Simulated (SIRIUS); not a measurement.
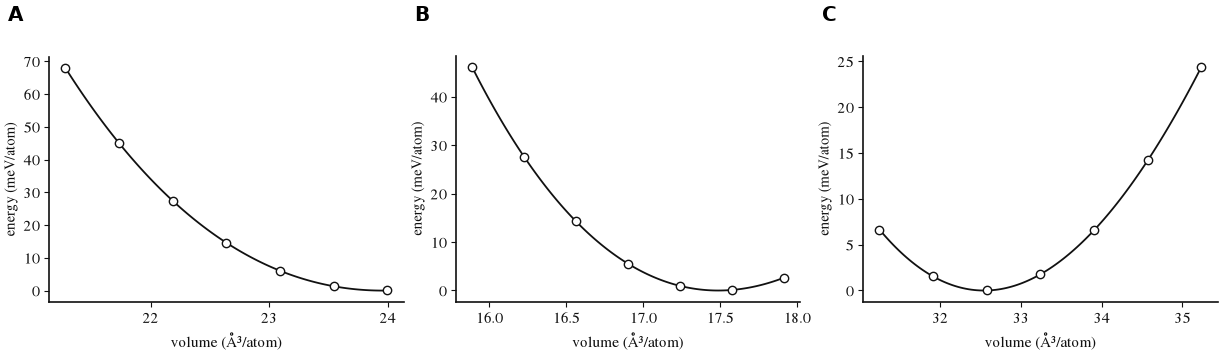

Each panel shows the energy against volume for one of these solids: Ge, Fd-3m (No. 227); SrO, Fm-3m (No. 225); Y, Fm-3m (No. 225).

Method: plane-wave DFT, no spin polarisation; energies at scaled volumes of the given cell, shape and fractions fixed, counted from the fit's minimum, third-order Birch-Murnaghan fit (SIRIUS 7.10.0). Level: PBE.

**Which panel belongs to which solid?**

A is Ge (energy from 0.03 meV/atom to 67.92 meV/atom, V0 23.96 Å³/atom, B0 57.7 GPa); B is SrO (energy from 0.12 meV/atom to 46.19 meV/atom, V0 17.49 Å³/atom, B0 84.8 GPa); C is Y (energy from 0.00 meV/atom to 24.38 meV/atom, V0 32.54 Å³/atom, B0 39.1 GPa).

For Ge, limits of the calculation: the fit and the printed pressures don't fully agree, or the minimum lies near the end of the range.

Run times: 3 timed runs behind this (PBE equation of state) took 2.4 to 7.8 min of wall time each, on one thread of Arm Neoverse V1 or Arm Neoverse V2. The hosts were shared with other jobs, which can slow a run.
